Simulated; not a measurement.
# Ta on the Ga site in GaN: how the atoms around it move

Ta on the Ga site in GaN, a crystal with space group P6₃mc: neutral, in a supercell of 72 atoms whose total spin moment was set to 2 μB. The atoms were relaxed with r²SCAN.

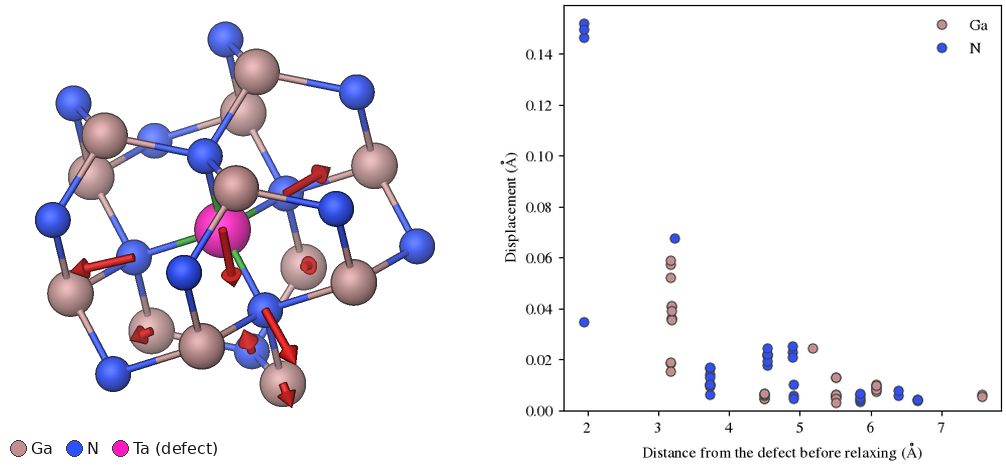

Left: the surroundings of the defect before relaxing, with arrows 9 times as long as the displacements. Right: how far each other atom moves.

The nearest neighbours of the Ta atom are four N. Their distance from it grows from 1.95 to 2.07 Å on average. They don't all do so alike: afterwards they lie between 2.04 and 2.15 Å away. Ta itself leaves the site's centre by 0.17 Å. The largest displacement of another atom is 0.15 Å; beyond 4.8 Å, half the shortest distance between a defect and its periodic image, no atom moves by more than 0.03 Å.

The run (relaxation of atoms, r2SCAN, spin-polarised, TaGa35N36, 72 atoms, k-mesh 1×1×1, cutoff 500 eV) took 11 min on 4 threads of Arm Neoverse V1, shared host.
